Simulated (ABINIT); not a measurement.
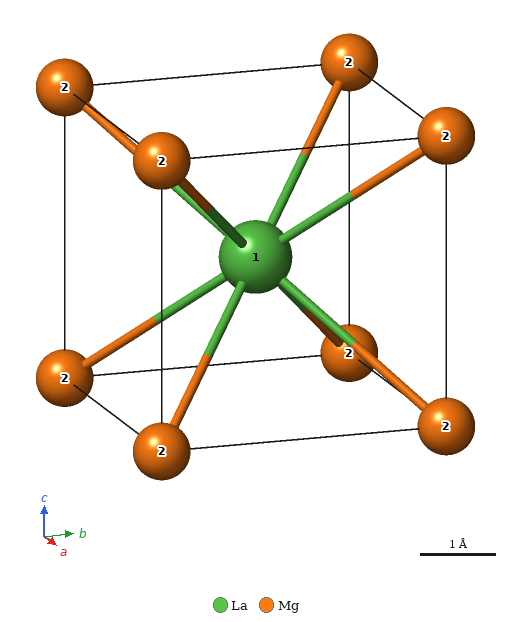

Fig. 1: The structure (ball-and-stick view of the cell of the calculation, seen slightly off an axis; atoms are numbered from 1 in the order of the input). An atom can appear more than once, as a periodic image.

Positron calculation of LaMg (part 1 of 2)

- system: LaMg (Pm-3m, 2 atoms in the cell)
- method: Kohn-Sham DFT of a periodic cell, LDA, JTH PAW LDA v2.0, no spin polarisation (ABINIT 10.8.3)

The structure derives from an entry of the Crystallography Open Database. The geometry was changed: volume scaled by 1.04.

**Input**
```
# Datasets
ndtset 2

# Pseudopotentials
pp_dirpath "./"
pseudos "La.LDA_PW-JTH.xml, Mg.LDA_PW-JTH.xml"

# Structure
acell 4.0171770361 4.0171770361 4.0171770361 Angstrom
rprim
     1.0000000000     0.0000000000     0.0000000000
     0.0000000000     1.0000000000     0.0000000000
     0.0000000000     0.0000000000     1.0000000000
ntypat 2
znucl 57 12
natom 2
typat 1 2
chkprim 0
chksymtnons 0
tolsym 1.0e-6
xred
            1/2            1/2            1/2
            0.0            0.0            0.0

# Plane-wave basis
ecut 544.227725 eV
pawecutdg 40.0

# Exchange and correlation
ixc 7

# SCF cycle
nstep 80

# Output
iomode 3
prteig 0
prtebands 0
prtwf 0

# Dataset 1: electrons
kptopt1 1
ngkpt1 5 5 5
nshiftk1 1
shiftk1 0.0 0.0 0.0
nband1 18
occopt1 7
tsmear1 0.2 eV
tolvrs1 1.0e-10
prtden1 1

# Dataset 2: positron in the electrons' density
positron2 1
ixcpositron2 11
getden2 1
kptopt2 0
nkpt2 1
kpt2 0.0 0.0 0.0
nband2 1
occopt2 2
occ2 1.0
posocc2 1.0
toldfe2 1.0e-7
nline2 10
nnsclo2 2
optforces2 0
optstress2 0
prtden2 0
```

Hardware: 1 thread of AMD EPYC (Zen 5), 32 GiB of memory available, shared host.

Run as:
```bash
abinit run.abi > log 2>&1
```

**Log**
```
.Version 10.8.3 of ABINIT
 DATASET    1 : space group Pm -3 m (#221); Bravais cP (primitive cubic)
================================================================================
 Values of the parameters that define the memory need for DATASET  1.
     intxc =       0    ionmov =       0      iscf =      17    lmnmax =      32
     lnmax =       8     mgfft =      32  mpssoang =       4    mqgrid =    3001
     natom =       2  nloc_mem =       2    nspden =       1   nspinor =       1
    nsppol =       1      nsym =      48    n1xccc =       1    ntypat =       2
    occopt =       7   xclevel =       1
       mpw =        1887          nfft =       32768          nkpt =          10
 PAW method is used; the additional fine FFT grid is defined by:
   mgfftf=        45    nfftf =     91125
================================================================================
================================================================================

 DATASET    2 : space group Pm -3 m (#221); Bravais cP (primitive cubic)
================================================================================
 Values of the parameters that define the memory need for DATASET  2.
     intxc =       0    ionmov =       0      iscf =      17    lmnmax =      32
     lnmax =       8     mgfft =      32  mpssoang =       4    mqgrid =    3001
     natom =       2  nloc_mem =       2    nspden =       1   nspinor =       1
    nsppol =       1      nsym =      48    n1xccc =       1    ntypat =       2
    occopt =       2   xclevel =       1
       mpw =         932          nfft =       32768          nkpt =           1
 PAW method is used; the additional fine FFT grid is defined by:
   mgfftf=        45    nfftf =     91125
================================================================================
================================================================================

--------------------------------------------------------------------------------
------------- Echo of variables that govern the present computation ------------
--------------------------------------------------------------------------------
 -outvars: echo values of preprocessed input variables --------
            acell      7.5913643975E+00  7.5913643975E+00  7.5913643975E+00 Bohr
              amu      1.38905500E+02  2.43050000E+01
          chkprim           0
      chksymtnons           0
             ecut      2.00000000E+01 Hartree
           getden1          0
           getden2          1
              ixc           7
      ixcpositron1          1
      ixcpositron2         11
           jdtset        1    2
           kptopt1          1
           kptopt2          0
         kptrlatt        5    0    0      0    5    0      0    0    5
          kptrlen1     3.79568220E+01
          kptrlen2     3.00000000E+01
            natom           2
            nband1         18
            nband2          1
           ndtset           2
            ngfft          32      32      32
          ngfftdg          45      45      45
             nkpt1         10
             nkpt2          1
            nline1          4
            nline2         10
           nnsclo1          0
           nnsclo2          2
            nstep          80
             nsym          48
           ntypat           2
           occopt1          7
           occopt2          2
        optforces1          2
        optforces2          0
        optstress1          1
        optstress2          0
        pawecutdg      4.00000000E+01 Hartree
         positron1          0
         positron2          1
           prtden1          1
           prtden2          0
        prtebands           0
           prteig           0
            prtwf           0
           shiftk1     0.00000000E+00  0.00000000E+00  0.00000000E+00
           shiftk2     5.00000000E-01  5.00000000E-01  5.00000000E-01
          spgroup         221
           toldfe1     0.00000000E+00 Hartree
           toldfe2     1.00000000E-07 Hartree
           tolsym      1.00000000E-06
           tolvrs1     1.00000000E-10
           tolvrs2     0.00000000E+00
           tsmear1     7.34986444E-03 Hartree
           tsmear2     1.00000000E-02 Hartree
            typat      1  2
           useylm           1
           xangst      2.0085885180E+00  2.0085885180E+00  2.0085885180E+00
                       0.0000000000E+00  0.0000000000E+00  0.0000000000E+00
            xcart      3.7956821988E+00  3.7956821988E+00  3.7956821988E+00
                       0.0000000000E+00  0.0000000000E+00  0.0000000000E+00
             xred      5.0000000000E-01  5.0000000000E-01  5.0000000000E-01
                       0.0000000000E+00  0.0000000000E+00  0.0000000000E+00
            znucl       57.00000   12.00000

================================================================================

 chkinp: Checking input parameters for consistency, jdtset=   1.

 chkinp: Checking input parameters for consistency, jdtset=   2.

================================================================================
== DATASET  1 ==================================================================

--- !DatasetInfo
iteration_state: {dtset: 1, }
dimensions: {natom: 2, nkpt: 10, mband: 18, nsppol: 1, nspinor: 1, nspden: 1, mpw: 1887, }
cutoff_energies: {ecut:  20.0, pawecutdg:  40.0, }
electrons: {nelect:   2.10000000E+01, charge:   0.00000000E+00, occopt:   7.00000000E+00, tsmear:   7.34986444E-03, }
meta: {optdriver: 0, ionmov: 0, optcell: 0, iscf: 17, paral_kgb: 0, }
...

 Exchange-correlation functional for the present dataset will be:
  LDA: Perdew-Wang 92 LSD fit to Ceperley-Alder data - ixc=7
  J.P.Perdew and Y.Wang, PRB 45, 13244 (1992)

 Real(R)+Recip(G) space primitive vectors, cartesian coordinates (Bohr,Bohr^-1):
 R(1)=  7.5913644  0.0000000  0.0000000  G(1)=  0.1317286  0.0000000  0.0000000
 R(2)=  0.0000000  7.5913644  0.0000000  G(2)=  0.0000000  0.1317286  0.0000000
 R(3)=  0.0000000  0.0000000  7.5913644  G(3)=  0.0000000  0.0000000  0.1317286
 Unit cell volume ucvol=  4.3748132E+02 bohr^3
 Angles (23,13,12)=  9.00000000E+01  9.00000000E+01  9.00000000E+01 degrees

 Coarse grid specifications (used for wave-functions):

 getcut: wavevector=  0.0000  0.0000  0.0000  ngfft=  32  32  32
         ecut(hartree)=     20.000   => boxcut(ratio)=   2.09387

 Fine grid specifications (used for densities):

 getcut: wavevector=  0.0000  0.0000  0.0000  ngfft=  45  45  45
         ecut(hartree)=     40.000   => boxcut(ratio)=   2.03581

--- Pseudopotential description ------------------------------------------------
- pspini: atom type   1  psp file is ./La.LDA_PW-JTH.xml
 Pseudopotential format is: paw10
 basis_size (lnmax)=  8 (lmn_size= 32), orbitals=   0   0   1   1   2   2   3   3
 Spheres core radius: rc_sph= 2.51647158
 Shapefunction is SIN type: shapef(r)=[sin(pi*r/rshp)/(pi*r/rshp)]**2
 Radius for shape functions =  1.95079210
 Compensation charge density is not taken into account in XC energy/potential

- pspini: atom type   2  psp file is ./Mg.LDA_PW-JTH.xml
 Pseudopotential format is: paw10
 basis_size (lnmax)=  4 (lmn_size=  8), orbitals=   0   0   1   1
 Spheres core radius: rc_sph= 1.90157919
 Shapefunction is SIN type: shapef(r)=[sin(pi*r/rshp)/(pi*r/rshp)]**2
 Radius for shape functions =  1.70710089
 Compensation charge density is not taken into account in XC energy/potential

   1.56922408E+03                                ecore*ucvol(ha*bohr**3)
--------------------------------------------------------------------------------

================================================================================

--- !BeginCycle
iteration_state: {dtset: 1, }
solver: {iscf: 17, nstep: 80, nline: 4, wfoptalg: 10, }
tolerances: {tolvrs: 1.00E-10, }
...

     iter   Etot(hartree)      deltaE(h)  residm     nres2
 ETOT  1  -93.291168318871    -9.329E+01 8.009E+00 2.711E+01
 ETOT  2  -95.875379696579    -2.584E+00 1.706E-01 2.056E+01
 ETOT  3  -95.745308230456     1.301E-01 1.204E-02 7.315E+00
 ETOT  4  -95.692074402944     5.323E-02 1.100E-02 1.597E+00
 ETOT  5  -95.679334440363     1.274E-02 5.051E-02 2.177E-01
 ETOT  6  -95.677472732087     1.862E-03 3.496E-02 6.870E-04
 ETOT  7  -95.677536226474    -6.349E-05 2.730E-02 1.012E-03
 ETOT  8  -95.677527928591     8.298E-06 1.765E-03 4.983E-05
 ETOT  9  -95.677528440293    -5.117E-07 2.230E-03 3.650E-05
 ETOT 10  -95.677528201656     2.386E-07 3.767E-04 3.651E-07
 ETOT 11  -95.677528219989    -1.833E-08 3.567E-04 1.574E-07
 ETOT 12  -95.677528219272     7.176E-10 8.015E-05 4.158E-09
 ETOT 13  -95.677528219306    -3.392E-11 1.099E-04 6.434E-10
 ETOT 14  -95.677528219304     1.378E-12 3.941E-05 7.211E-11

 At SCF step   14       nres2   =  7.21E-11 < tolvrs=  1.00E-10 =>converged.

 Cartesian components of stress tensor (hartree/bohr^3)
  sigma(1 1)=  1.31587452E-04  sigma(3 2)=  0.00000000E+00
  sigma(2 2)=  1.31587452E-04  sigma(3 1)=  0.00000000E+00
  sigma(3 3)=  1.31587452E-04  sigma(2 1)=  0.00000000E+00

--- !ResultsGS
iteration_state: {dtset: 1, }
comment   : Summary of ground state results
lattice_vectors:
- [  7.5913644,   0.0000000,   0.0000000, ]
- [  0.0000000,   7.5913644,   0.0000000, ]
- [  0.0000000,   0.0000000,   7.5913644, ]
lattice_lengths: [   7.59136,    7.59136,    7.59136, ]
lattice_angles: [ 90.000,  90.000,  90.000, ] # degrees, (23, 13, 12)
lattice_volume:   4.3748132E+02
convergence: {deltae:  1.378E-12, res2:  7.211E-11, residm:  3.941E-05, diffor: null, }
etotal    :  -9.56775282E+01
entropy   :   0.00000000E+00
fermie    :   1.26980015E-01
cartesian_stress_tensor: # hartree/bohr^3
- [  1.31587452E-04,   0.00000000E+00,   0.00000000E+00, ]
- [  0.00000000E+00,   1.31587452E-04,   0.00000000E+00, ]
- [  0.00000000E+00,   0.00000000E+00,   1.31587452E-04, ]
pressure_GPa:  -3.8714E+00
xred      :
- [  5.0000E-01,   5.0000E-01,   5.0000E-01, La]
- [  0.0000E+00,   0.0000E+00,   0.0000E+00, Mg]
cartesian_forces: # hartree/bohr
- [ -0.00000000E+00,  -0.00000000E+00,  -0.00000000E+00, ]
- [ -0.00000000E+00,  -0.00000000E+00,  -0.00000000E+00, ]
force_length_stats: {min:   0.00000000E+00, max:   0.00000000E+00, mean:   0.00000000E+00, }
...

 Integrated electronic density in atomic spheres:
 ------------------------------------------------
 Atom  Sphere_radius  Integrated_density
    1        2.51647          7.86457061
    2        1.90158          8.23954452

================================================================================

 ----iterations are completed or convergence reached----
```

The ABINIT run behind this (2 atoms in its input) took 8.5 s of wall time on one thread of AMD EPYC 9R45 (Zen 5). The machine was shared, so the time is rough.
